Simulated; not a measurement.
## CoPtO2 (R-3m): electron–phonon coupling and resistivity

The plan: relax CoPtO2 (R-3m), check its phonons, and, if the lattice is stable, compute its Eliashberg function and ρ(T).

Method: DFT PBE, scalar-relativistic, plane waves, PAW.

The experiments to compare with:

For PtCoO2 (single crystal microstructured by focused ion beam), “Nearly-free electrons in a 5d delafossite oxide metal” (2015, arxiv:1510.02439) gives, by four-probe a.c. transport: in-plane resistivity at 300 K (in-plane resistivity at room temperature) 2.1 μΩ cm.

**1. The starting structure**

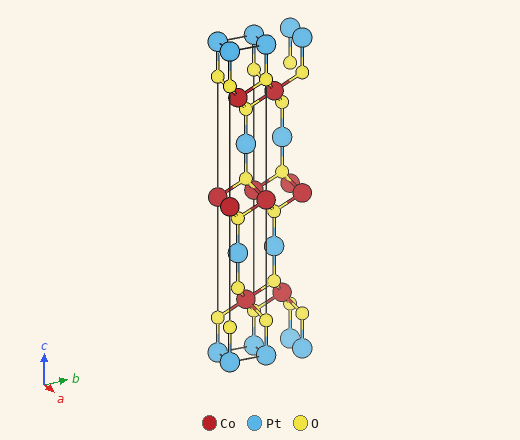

Start, viewed slightly off an axis; cobalt red, platinum blue, oxygen yellow. 1×2×1 cells are drawn. This picture shows the conventional cell, with its axes. Some periodic images of atoms are drawn too.

**2. Relaxation**

Lattice constant and positions set the bands and the force constants, so the cell is relaxed first.

input.yaml reads:

```yaml
crystal:
  lattice:
    - [1.4122699173, 0.8153744169, 5.9393891094]
    - [-1.4122699173, 0.8153744169, 5.9393891094]
    - [0.0, -1.6307488338, 5.9393891094]
  atoms:
    - { symbol: Co, position: [0.5, 0.5, 0.5] }
    - { symbol: Pt, position: [0.0, 0.0, 0.0] }
    - { symbol: O, position: [0.88775597, 0.88775597, 0.88775597] }
    - { symbol: O, position: [0.11224403, 0.11224403, 0.11224403] }
kpoints:
  mp_grid: { grid: [12, 12, 12] }
hamiltonian:
  xc: pbe
scf:
  occupations: { method: gaussian, width: 0.1 }
output:
  forces: true
  stress: true
  eigenvalues: true
  write_density: true
  write_potential: true
  elf: true
  volumetric_format: npy
relax:
  adjacent_minimum: "off"
  f_tol: 0.005
  max_steps: 80
  cell: { stress_tol: 0.05 }
```

Started as:

```
dft run input.yaml --threads 4 --pin off --max-ram 16384MiB --backend cpu --events-out ev --progress --plain --runs-dir out
```

Numbers of over 12 decimals in the logs are rounded to 6 here.

The program printed:

```text
basis.fft_grid_basis auto: the FFT boxes are laid along the combinations [[1, -1, 0], [0, 1, 0], [0, -1, 1]] of the cell's own vectors, 2.825, 6.159 and 2.825 Å long. The dense box has 20×45×20 points. Along the cell's own vectors, as sized, it would have 45×45×45, 5.06 times as many. Of the 12 symmetry operations that the crystal satisfies within crystal.symmetry.tolerance (time reversal apart; of a slab, those that [...]
Engine: dft, aarch64-unknown-linux-gnu
Pseudopotentials: kind: paw
Pseudopotential: Co, paw, valence charge 17, recommended cutoff 420 eV (normal), Co.paw
Pseudopotential: Pt, paw, valence charge 18, recommended cutoff 420 eV (normal), Pt.paw
Pseudopotential: O, paw, valence charge 6, recommended cutoff 420 eV (normal), O.paw
Functional definition: PBE
  parameter kappa = 0.804
  parameter beta = 0.066725
  exchange = pbe_x(kappa = kappa, mu = beta*pi^2/3)
  correlation = pbe_c(beta = beta)
Crystal: 4 atoms, lattice volume = 41.036 Å³
Basis set: ecut = 420 eV, 805 PW (Γ), FFT grids on a1−a2, a2, −a2+a3, exchange–correlation on 40×90×40 points (8 copies of the dense FFT grid, shifted against one another)
Bands: 29, of which v1, the nominal top of the filled ones, is band 24 counted from 1 (23 counted from 0)
Symmetry: 12 space group operations
Space group: R-3m (ITA 166), of the structure as read, at distance tolerance 3.4e-5 Å
k-points: 189 of 1728
Non-local potential: Co, projectors of the file, l = 0: 3, l = 1: 2, l = 2: 3, l = 3: 1
Non-local potential: Pt, projectors of the file, l = 0: 3, l = 1: 2, l = 2: 2, l = 3: 1
Non-local potential: O, projectors of the file, l = 0: 2, l = 1: 2, l = 2: 1
PAW form: soft (Blöchl's): semilocal exchange-correlation on the pseudo side does not see the compensation charge
PAW one-centre angular grid: Co, 590 points (default); XC on 64 Gauss nodes
PAW one-centre angular grid: Pt, 590 points (default); XC on 64 Gauss nodes
PAW one-centre angular grid: O, 110 points (default); XC on 64 Gauss nodes
Initial density: superposition of atomic densities (neutral atoms: chi_scale 0, normalization atom), corrected by the library's trained network
Initial wavefunctions: pseudopotential atomic-orbital guess
Functional: x = pbe(κ = 0.804, μ = 0.219515), c = pbe(β = 0.066725)
SCF iter   1: F=—  HF=-18782.403395 eV  |F-HF|=—  |Δ(HF+E_count)|=         —  Δρ=5.43e-3  dr2=1.07e-2  ethr=1.77e-3  ⟨swp⟩=6.1  Hψ=21619  notcnv=0
preconditioner: auto → Kerker (q_TF=auto, 2.791 Å⁻¹)  [metal: Δε(μ)=0.019 eV  Ē_g=10.767 eV  σ=0.100 eV  W_gap=0.11  n_scr=16 (ndim 8)  ℏωp=32.3 eV  f_vac=0.005  D(μ)=1.35/eV (n_scr^D=4)]
SCF iter   2: F=—  HF=-18782.403471 eV  |F-HF|=—  |Δ(HF+E_count)|=   7.53e-5  Δρ=2.76e-3  dr2=4.06e-3  ethr=2.28e-5  ⟨swp⟩=1.7  Hψ=7779  notcnv=0
SCF iter   3: F=—  HF=-18782.403218 eV  |F-HF|=—  |Δ(HF+E_count)|=   2.53e-4  Δρ=5.29e-4  dr2=4.78e-4  ethr=8.64e-6  ⟨swp⟩=1.0  Hψ=5306  notcnv=0
SCF iter   4: F=—  HF=-18782.403181 eV  |F-HF|=—  |Δ(HF+E_count)|=   3.72e-5  Δρ=3.84e-4  dr2=5.90e-5  ethr=1.02e-6  ⟨swp⟩=1.0  Hψ=5311  notcnv=0
SCF iter   5: F=—  HF=-18782.403104 eV  |F-HF|=—  |Δ(HF+E_count)|=   7.67e-5  Δρ=9.48e-5  dr2=1.03e-5  ethr=1.26e-7  ⟨swp⟩=2.0  Hψ=7796  notcnv=0
SCF iter   6: F=—  HF=-18782.403103 eV  |F-HF|=—  |Δ(HF+E_count)|=   8.17e-7  Δρ=4.04e-5  dr2=1.28e-6  ethr=2.19e-8  ⟨swp⟩=1.9  Hψ=8438  notcnv=0
SCF iter   7: F=-18782.403103 eV  HF=-18782.403103 eV  |F-HF|=1.65e-8  |Δ(HF+E_count)|=   9.81e-8  Δρ=9.70e-6  dr2=4.08e-8  ethr=2.13e-10  ⟨swp⟩=10.1  Hψ=37054  notcnv=0
SCF 1 converged in 7 iterations: F = -18782.403103 eV  dr2 = 4.08e-8
  greatest PAW one-centre occupation: 1.000 electrons in one spin orbital (limit 2), on the Co atom at site 0 (counted from 0), in its partial waves of l = 1
relax step   1: F+E_penalty+E_count = -18782.40310323 eV  Δ(F+E_penalty+E_count) = +0.000e0 eV  max|allowed force component| = 3.781e-2 eV/Å  Δτ_max = 0.0000 Å  P = +6.298 GPa  Ω = 41.036 Å³  (7 SCF iters, dr2 threshold 1.00e-7 eV, accepted)
Crystal: 4 atoms, lattice volume = 41.800 Å³
Basis set: ecut = 420 eV, 829 PW (Γ), FFT grids on a1−a2, a2, −a2+a3, exchange–correlation on 40×90×40 points (8 copies of the dense FFT grid, shifted against one another)
Initial density: handed on by an earlier stage of this run
Initial wavefunctions: those handed on with the density
iter 1 solved again at ethr=4.31e-5 eV; its pass at ethr=3.10e-3 eV (dr2=2.02e-2 eV) is discarded
SCF iter   1: F=—  HF=-18782.419267 eV  |F-HF|=—  |Δ(HF+E_count)|=         —  Δρ=5.66e-3  dr2=2.02e-2  ethr=4.31e-5  ⟨swp⟩=1.0  Hψ=24863  notcnv=0
preconditioner: auto → Kerker (q_TF=auto, 2.782 Å⁻¹)  [metal: Δε(μ)=0.006 eV  Ē_g=10.599 eV  σ=0.100 eV  W_gap=0.04  n_scr=16 (ndim 8)  ℏωp=32.0 eV  f_vac=0.006  D(μ)=1.38/eV (n_scr^D=4)]
SCF iter   2: F=—  HF=-18782.417948 eV  |F-HF|=—  |Δ(HF+E_count)|=   1.32e-3  Δρ=2.50e-3  dr2=6.15e-3  ethr=4.30e-5  ⟨swp⟩=1.0  Hψ=5481  notcnv=0
SCF iter   3: F=—  HF=-18782.417382 eV  |F-HF|=—  |Δ(HF+E_count)|=   5.66e-4  Δρ=7.12e-4  dr2=8.21e-4  ethr=1.31e-5  ⟨swp⟩=1.0  Hψ=5481  notcnv=0
SCF iter   4: F=—  HF=-18782.417317 eV  |F-HF|=—  |Δ(HF+E_count)|=   6.56e-5  Δρ=3.57e-4  dr2=6.40e-5  ethr=1.75e-6  ⟨swp⟩=1.0  Hψ=5481  notcnv=0
SCF iter   5: F=—  HF=-18782.417241 eV  |F-HF|=—  |Δ(HF+E_count)|=   7.62e-5  Δρ=1.46e-4  dr2=1.65e-5  ethr=1.36e-7  ⟨swp⟩=2.0  Hψ=9685  notcnv=0
SCF iter   6: F=—  HF=-18782.417240 eV  |F-HF|=—  |Δ(HF+E_count)|=   8.54e-7  Δρ=4.67e-5  dr2=2.14e-6  ethr=3.51e-8  ⟨swp⟩=1.0  Hψ=5481  notcnv=0
SCF iter   7: F=-18782.417239 eV  HF=-18782.417240 eV  |F-HF|=2.28e-7  |Δ(HF+E_count)|=   2.41e-7  Δρ=3.07e-5  dr2=2.97e-7  ethr=8.51e-10  ⟨swp⟩=9.8  Hψ=39882  notcnv=0
SCF 2 converged in 7 iterations: F = -18782.417239 eV  dr2 = 2.97e-7
relax step   2: F+E_penalty+E_count = -18782.41723935 eV  Δ(F+E_penalty+E_count) = -1.414e-2 eV  max|allowed force component| = 1.360e-1 eV/Å  Δτ_max = 0.0067 Å  P = +1.711 GPa  Ω = 41.800 Å³  energy of the carried Pulay correction = -3.332e-3 eV  (7 SCF iters, dr2 threshold 4.00e-7 eV, accepted)
Crystal: 4 atoms, lattice volume = 42.038 Å³
Basis set: ecut = 420 eV, 835 PW (Γ), FFT grids on a1−a2, a2, −a2+a3, exchange–correlation on 40×90×40 points (8 copies of the dense FFT grid, shifted against one another)
iter 1 solved again at ethr=3.82e-7 eV; its pass at ethr=3.10e-3 eV (dr2=1.80e-4 eV) is discarded
SCF iter   1: F=—  HF=-18782.418171 eV  |F-HF|=—  |Δ(HF+E_count)|=         —  Δρ=8.77e-4  dr2=1.61e-4  ethr=3.82e-7  ⟨swp⟩=2.0  Hψ=24822  notcnv=0
preconditioner: auto → Kerker (q_TF=auto, 2.780 Å⁻¹)  [metal: Δε(μ)=0.008 eV  Ē_g=10.551 eV  σ=0.100 eV  W_gap=0.05  n_scr=16 (ndim 8)  ℏωp=31.9 eV  f_vac=0.006  D(μ)=1.42/eV (n_scr^D=4)]
SCF iter   2: F=—  HF=-18782.418091 eV  |F-HF|=—  |Δ(HF+E_count)|=   8.02e-5  Δρ=4.27e-4  dr2=4.49e-5  ethr=3.42e-7  ⟨swp⟩=1.0  Hψ=5481  notcnv=0
SCF iter   3: F=—  HF=-18782.418089 eV  |F-HF|=—  |Δ(HF+E_count)|=   2.08e-6  Δρ=1.24e-4  dr2=7.15e-6  ethr=9.55e-8  ⟨swp⟩=2.7  Hψ=8331  notcnv=0
SCF iter   4: F=—  HF=-18782.418089 eV  |F-HF|=—  |Δ(HF+E_count)|=   4.48e-7  Δρ=4.58e-5  dr2=1.56e-6  ethr=1.52e-8  ⟨swp⟩=2.0  Hψ=7771  notcnv=0
SCF iter   5: F=—  HF=-18782.418089 eV  |F-HF|=—  |Δ(HF+E_count)|=   1.89e-7  Δρ=1.90e-5  dr2=4.51e-7  ethr=3.33e-9  ⟨swp⟩=2.2  Hψ=7695  notcnv=0
SCF iter   6: F=-18782.418089 eV  HF=-18782.418089 eV  |F-HF|=4.92e-8  |Δ(HF+E_count)|=   7.82e-9  Δρ=5.34e-6  dr2=4.60e-8  ethr=8.51e-10  ⟨swp⟩=8.1  Hψ=33075  notcnv=0
SCF 3 converged in 6 iterations: F = -18782.418089 eV  dr2 = 4.60e-8
relax step   3: F+E_penalty+E_count = -18782.41808925 eV  Δ(F+E_penalty+E_count) = -8.499e-4 eV  max|allowed force component| = 6.918e-2 eV/Å  Δτ_max = 0.0021 Å  P = +0.231 GPa  Ω = 42.038 Å³  energy of the carried Pulay correction = -4.359e-3 eV  (6 SCF iters, dr2 threshold 4.00e-7 eV, accepted)
[...]
relax step   4: F+E_penalty+E_count = -18782.41816105 eV  Δ(F+E_penalty+E_count) = -7.180e-5 eV  max|allowed force component| = 5.841e-3 eV/Å  Δτ_max = 0.0028 Å  P = +0.001 GPa  Ω = 42.068 Å³  energy of the carried Pulay correction = -4.489e-3 eV  (6 SCF iters, dr2 threshold 2.99e-7 eV, accepted)
[...]
relax step   5: F+E_penalty+E_count = -18782.41816858 eV  Δ(F+E_penalty+E_count) = -7.531e-6 eV  max|allowed force component| = 1.720e-4 eV/Å  Δτ_max = 0.0001 Å  P = +0.000 GPa  Ω = 42.067 Å³  energy of the carried Pulay correction = -4.484e-3 eV  (6 SCF iters, dr2 threshold 1.13e-8 eV, accepted)
[...]
relax step   6: F+E_penalty+E_count = -18782.42324330 eV  Δ(F+E_penalty+E_count) = -5.075e-3 eV  max|allowed force component| = 9.656e-4 eV/Å  Δτ_max = 0.0000 Å  P = +0.198 GPa  Ω = 42.067 Å³  stress off target by 2.23e-1 GPa  SCF on the basis re-selected at this cell (its energy is not comparable with the rows above)  (8 SCF iters)
[...]
relax step   7: F+E_penalty+E_count = -18782.42310968 eV  Δ(F+E_penalty+E_count) = +1.336e-4 eV  max|allowed force component| = 1.598e-4 eV/Å  Δτ_max = 0.0003 Å  P = +0.009 GPa  Ω = 42.104 Å³  energy of the carried Pulay correction = -1.607e-4 eV  (6 SCF iters, dr2 threshold 1.24e-7 eV, accepted)
iter 1 solved again at ethr=6.20e-8 eV; its pass at ethr=3.10e-3 eV (dr2=2.91e-5 eV) is discarded
SCF iter   1: F=—  HF=-18782.423328 eV  |F-HF|=—  |Δ(HF+E_count)|=         —  Δρ=1.07e-5  dr2=9.43e-9  ethr=6.20e-8  ⟨swp⟩=3.4  Hψ=35205  notcnv=0
preconditioner: auto → Kerker (q_TF=auto, 2.779 Å⁻¹)  [metal: Δε(μ)=0.008 eV  Ē_g=10.539 eV  σ=0.100 eV  W_gap=0.04  n_scr=16 (ndim 8)  ℏωp=31.9 eV  f_vac=0.006  D(μ)=1.43/eV (n_scr^D=4)]
SCF iter   2: F=—  HF=-18782.423264 eV  |F-HF|=—  |Δ(HF+E_count)|=   6.41e-5  Δρ=6.01e-6  dr2=7.43e-9  ethr=2.01e-11  ⟨swp⟩=3.0  Hψ=12880  notcnv=0
SCF iter   3: F=—  HF=-18782.423264 eV  |F-HF|=—  |Δ(HF+E_count)|=   1.74e-9  Δρ=2.42e-6  dr2=3.14e-9  ethr=1.58e-11  ⟨swp⟩=1.0  Hψ=5481  notcnv=0
SCF iter   4: F=—  HF=-18782.423264 eV  |F-HF|=—  |Δ(HF+E_count)|=  4.73e-11  Δρ=6.78e-7  dr2=5.93e-10  ethr=6.68e-12  ⟨swp⟩=1.0  Hψ=5481  notcnv=0
SCF iter   5: F=—  HF=-18782.423264 eV  |F-HF|=—  |Δ(HF+E_count)|=  5.09e-11  Δρ=4.86e-7  dr2=8.79e-11  ethr=1.26e-12  ⟨swp⟩=1.0  Hψ=5481  notcnv=0
SCF iter   6: F=-18782.423264 eV  HF=-18782.423264 eV  |F-HF|=3.27e-11  |Δ(HF+E_count)|=    0.00e0  Δρ=2.78e-7  dr2=3.00e-11  ethr=1.00e-12  ⟨swp⟩=5.9  Hψ=23156  notcnv=0
SCF 8 converged in 6 iterations: F = -18782.423264 eV  dr2 = 3.00e-11
relax step   8: F+E_penalty+E_count = -18782.42326422 eV  Δ(F+E_penalty+E_count) = -1.545e-4 eV  max|allowed force component| = 1.420e-4 eV/Å  Δτ_max = 0.0000 Å  P = +0.011 GPa  Ω = 42.104 Å³  stress off target by 1.46e-2 GPa  SCF on the basis re-selected at this cell (its energy is not comparable with the rows above)  (6 SCF iters)
basis re-selected at this cell: Δ(F+E_penalty+E_count) = -1.545e-4 eV, ΔP = +0.003 GPa vs the last step (what re-selecting the basis moved, of the pressure what is left beyond the Pulay correction that the steps carried, after the strain that the cell walked since its last selection, with what the two solves' SCF thresholds leave and, on support functions, any second-order correction that the steps lacked; it is no m [...]
SCF converged after 6 iterations
Free energy (F): -18782.423264 eV
Harris-Foulkes:  -18782.423264 eV  (|F-HF|=3.27e-11)
Internal energy: -18782.416091 eV  (E = F + TS)
E sigma→0 (E₀):  -18782.419677 eV
Entropy (-TS):   -0.007173 eV (-1.793 meV/atom)
Fermi energy:    16.057072 eV
--- Per-component energies (eV) ---
  E_band       = -496.199483
  E_kinetic    = 1436.141983
  E_local      = -5759.895900  (includes V_loc(G=0)·N_el)
  E_nonlocal   = 751.948061
  E_hartree    = 2305.933935
  E_xc         = -565.728040
  E_vxc        = -693.005373  (∫ρ·V_xc dr)
  E_paw        = -11282.871930  (= ΣΔE_a)
  E_vpaw       = -843.261402  (= ΣTr[D̂ρ^β])
  E_aug_tail   = 0.005012  (compensation charges beyond the density's cutoff)
  E_ewald      = -5667.949212
  E_smearing   = -0.007173  (= −TS)
  E_closure    = 0.000000  (closes the sum)
  Σ components = -18782.423264   (vs F -18782.423264, Δ=0.00e0)
--- Forces (eV/Å), atoms counted from 1 ---
  atom   1  Co    -0.00000000     0.00000000    -0.00000000
  atom   2  Pt     0.00000000     0.00000000    -0.00000000
  atom   3  O      0.00000000    -0.00000000    -0.00014196
  atom   4  O      0.00000000     0.00000000     0.00014196
  max |Σ_I F_I| component: 2.10e-30 eV/Å
--- Stress (GPa, compression-positive) ---
        0.014608       0.000000      -0.000000
        0.000000       0.014608      -0.000000
       -0.000000      -0.000000       0.004680
  P = ⅓ Tr σ = 0.0113 GPa (0.113 kbar)
--- Band table (eV; the first three rows and the last of 189) ---
  k-point 0: bands = [... 20 lower, 14.1206, 14.4239, 14.4239, 14.5470, 17.8249, 17.8249, 18.6353, 21.4736, ... 1 higher]
  k-point 1: bands = [... 20 lower, 14.1478, 14.4115, 14.5659, 14.5865, 17.6667, 17.7623, 18.7520, 21.8805, ... 1 higher]
  k-point 2: bands = [... 20 lower, 14.1435, 14.4412, 14.7321, 14.8805, 17.3259, 17.6047, 18.9997, 22.8756, ... 1 higher]
  k-point 188: bands = [... 20 lower, 14.2150, 15.1613, 15.2369, 15.2369, 17.4184, 17.4184, 19.8759, 20.4189, ... 1 higher]
--- Relaxed structure (6 steps of the walk, 6 accepted, 2 SCFs on fresh bases) ---
  F+E_penalty+E_count = -18782.42326422 eV   max|allowed force component| = 1.420e-4 eV/Å   (the final SCF, on the basis selected at the relaxed cell)
  cell:  # Å, volume = 42.1043 Å³
    - [1.426413, 0.823540, 5.973734]
    - [-1.426413, 0.823540, 5.973734]
    - [0, -1.647079, 5.973734]
  atoms:
    - { symbol: Co, position: [0.5, 0.5, 0.5] }
    - { symbol: Pt, position: [0, 0, 0] }
    - { symbol: O, position: [0.887636, 0.887636, 0.887636] }
    - { symbol: O, position: [0.112364, 0.112364, 0.112364] }
```

Elapsed: 23 s, on 4 threads of Arm Neoverse V2, shared host; peak memory 0.53 GiB; 87 s of CPU time.

This run has no spin polarisation although its electron count is odd.

Step by step:

```csv
step,energy less that of the first step (eV),largest force component (eV/Å),pressure (GPa),volume (Å³)
1,0.0000,0.0378,6.30,41.04
2,-0.0141,0.1360,1.71,41.80
3,-0.0150,0.0692,0.23,42.04
4,-0.0151,0.0058,0.00,42.07
5,-0.0151,0.0002,0.00,42.07
6*,-0.0201,0.0010,0.20,42.07
7,-0.0200,0.0002,0.01,42.10
8*,-0.0202,0.0001,0.01,42.10
```

Relaxation steps marked * repeat the geometry before them on a plane-wave basis chosen anew for their cell, so energy and pressure can jump there.

Forces are held to the 12 operations that the run works with; a distortion that breaks them can't arise in this run.

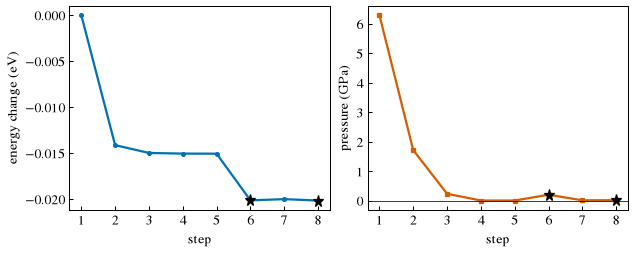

Energy and pressure along the relaxation. Stars mark steps on a basis chosen anew.

```csv
"conventional cell, symmetrised",before,after,change
a (Å),2.825,2.853,+1.0 %
b (Å),2.825,2.853,+1.0 %
c (Å),17.818,17.921,+0.6 %
volume (Å³/atom),10.26,10.53,+2.6 %
```

Final coordinates:

```cif
data_structure
_symmetry_space_group_name_H-M 'P 1'
_symmetry_Int_Tables_number 1
_cell_length_a 6.1966
_cell_length_b 6.1966
_cell_length_c 6.1966
_cell_angle_alpha 26.617
_cell_angle_beta 26.617
_cell_angle_gamma 26.617
_cell_volume 42.10
loop_
_atom_site_label
_atom_site_type_symbol
_atom_site_fract_x
_atom_site_fract_y
_atom_site_fract_z
_atom_site_occupancy
Co1 Co 0.50000 0.50000 0.50000 1
Pt2 Pt 0.00000 0.00000 0.00000 1
O3 O 0.88764 0.88764 0.88764 1
O4 O 0.11236 0.11236 0.11236 1
```

Numbers from this step:

| Item | Value |
| --- | --- |
| pressure | 0.01130 GPa |
| volume per atom | 10.53 Å³ |
| metallic on mesh | yes |
| gap on the k-mesh | 0 eV |

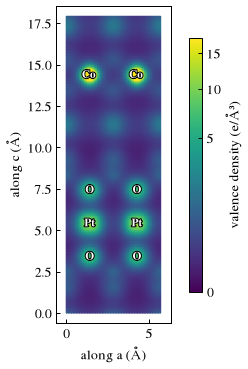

Valence density in the ac plane of the conventional cell at fractional y = 0.000, with atoms of Co and Pt and O within 0.2 Å of it. It is the smooth field of the valence electrons, not physical close to the nuclei. The map starts off the cell's origin, so that atoms lie inside it. The colour scale is stretched toward low values.

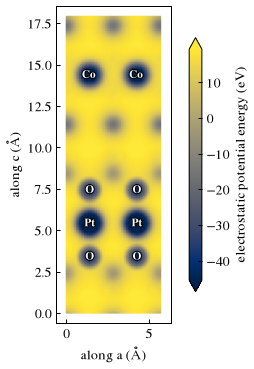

Electrostatic potential energy in the ac plane of the conventional cell at fractional y = 0.000, with atoms of Co and Pt and O within 0.2 Å of it. With pseudopotentials it is smooth inside the atoms' cores, unlike the true potential. The map starts off the cell's origin, so that atoms lie inside it.

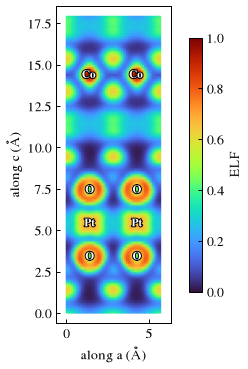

ELF in the ac plane of the conventional cell at fractional y = 0.000, with atoms of Co and Pt and O within 0.2 Å of it. It is the smooth field of the valence electrons, not physical close to the nuclei. The map starts off the cell's origin, so that atoms lie inside it.

The largest force is now 1.4e-4 eV/Å and the largest stress component 0.015 GPa.

**3. Tight relaxation**

Residual forces and stress shift phonon frequencies, so the cell is relaxed again, with tight thresholds and the mesh and smearing of this input.

input.yaml reads:

```yaml
crystal:
  lattice:
    - [1.4264126123, 0.8235397057, 5.9737343069]
    - [-1.4264126123, 0.8235397057, 5.9737343069]
    - [0.0, -1.6470794113, 5.9737343069]
  atoms:
    - { symbol: Co, position: [0.5, 0.5, 0.5] }
    - { symbol: Pt, position: [0.0, 0.0, 0.0] }
    - { symbol: O, position: [0.8876363433, 0.8876363433, 0.8876363433] }
    - { symbol: O, position: [0.1123636567, 0.1123636567, 0.1123636567] }
kpoints:
  mp_grid: { grid: [12, 12, 12] }
hamiltonian:
  xc: pbe
scf:
  occupations: { method: methfessel_paxton, width: 0.2 }
output:
  forces: true
  stress: true
  eigenvalues: true
relax:
  adjacent_minimum: "off"
  f_tol: 0.001
  max_steps: 60
  cell: { stress_tol: 0.01 }
```

The program printed:

```text
[the first part of the log is left out]
  E_vpaw       = -843.249748  (= ΣTr[D̂ρ^β])
  E_aug_tail   = 0.005012  (compensation charges beyond the density's cutoff)
  E_ewald      = -5667.842259
  E_smearing   = -0.001764  (= −TS)
  E_closure    = 0.000000  (closes the sum)
  Σ components = -18782.420364   (vs F -18782.420364, Δ=0.00e0)
[...]
--- Stress (GPa, compression-positive) ---
       -0.001964       0.000000       0.000000
        0.000000      -0.001964      -0.000000
        0.000000      -0.000000      -0.002365
  P = ⅓ Tr σ = -0.0021 GPa (-0.021 kbar)
--- Band table (eV; the first three rows and the last of 189) ---
[...]
--- Relaxed structure (4 steps of the walk, 4 accepted, 2 SCFs on fresh bases) ---
[...]
cell:  # Å, volume = 42.1081 Å³
    - [1.426661, 0.823683, 5.972194]
    - [-1.426661, 0.823683, 5.972194]
    - [0, -1.647366, 5.972194]
  atoms:
    - { symbol: Co, position: [0.500000, 0.500000, 0.500000] }
    - { symbol: Pt, position: [0, 0, 0] }
    - { symbol: O, position: [0.887631, 0.887631, 0.887631] }
    - { symbol: O, position: [0.112369, 0.112369, 0.112369] }
```

Wall time 14 s (4 threads); peak memory 0.52 GiB.

Little changed from the start: no atom moved by 0.005 Å and no cell edge by 0.1 %.

Numbers from this step:

```
pressure : -0.002098 GPa
```

The largest force is now 2.9e-6 eV/Å and the largest stress component 0.0024 GPa, small enough for phonons.

(Part 1 of 3 ends here.)

[Logs are printed without paths, hosts, clocks, repeated set-up lines and the standing remarks that a program may print on its own settings, such as how far it seeks lower states.]

[Hosts, paths, dates, database ids (printed as entryN), source tags and the programs' standing remarks are cut or masked in the printed files.]
